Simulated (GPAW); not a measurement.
# BN: the dielectric function

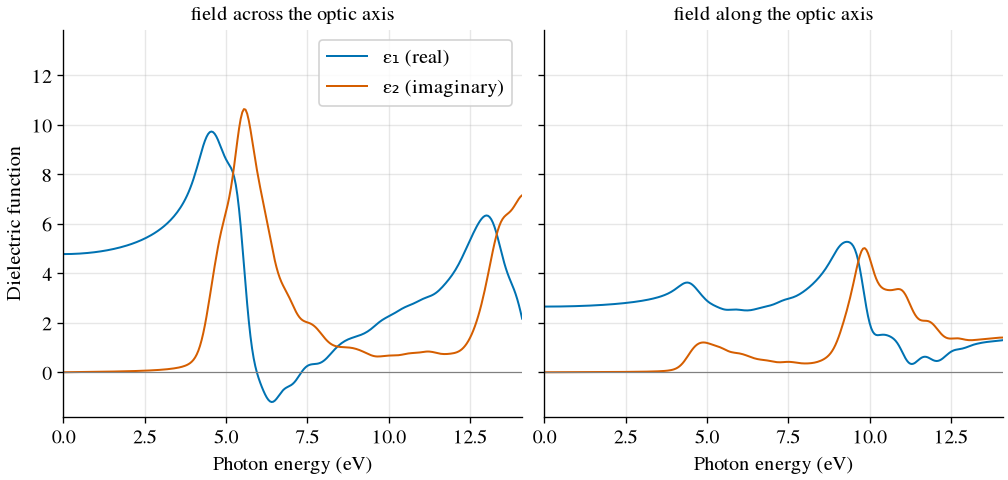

BN, hexagonal, space group P6₃/mmc (No. 194); a = 2.498 Å and c = 6.636 Å. The run used LDA in GPAW, with local fields in the random-phase approximation (RPA), on a mesh of 18 × 18 × 6 k-points, with Lorentzian lines of 0.20 eV full width, widened afterwards by a Gaussian of 0.48 eV to dampen the ripples of the k-mesh.

The curve of ε₁ starts from ε∞ = 4.77 with the field across the optic axis, which gives a refractive index of 2.18 for light well below the gap. ε₂ is largest at 5.6 eV, where it reaches 10.6. ε₁ is negative from 5.9 to 7.3 eV; at normal incidence a surface reflects 21 to 39 % of that light. With the field along the optic axis, ε₁ starts from 2.65 (an index of 1.63). ε₂ is largest at 9.9 eV, where it reaches 5.02, with a further clear peak at 4.9 eV. This ε₁ stays positive throughout the range shown. The smallest vertical gap on the mesh is 4.44 eV.

Small bumps, above all near the onset, can be left over from the k-mesh. The attraction between electron and hole is left out; it would move strength to lower energies. The smallest gap of all, 3.97 eV on the mesh, is indirect; the weak absorption that sets in there needs phonons and is missing here. LDA as a rule gives too small gaps, so direct absorption probably starts at a higher energy in the real crystal.

Values given without a source come from calculations.

Wall times in the study that this comes from, which may hold more runs than are used here (GPAW, LDA, BN, 4 atoms, cutoff 450 eV), all on 1 thread of Arm Neoverse V2, shared host:

| run | k-mesh | local-field cutoff | wall time |
| --- | --- | --- | --- |
| SCF | 10×10×4 | – | 9.2 s |
| states at fixed density | 18×18×6 | – | 80 s |
| dielectric function | 18×18×6 | 120 eV | 18 s |

Each time is that of one step. Some steps read the files of earlier runs, which need not all be listed here.
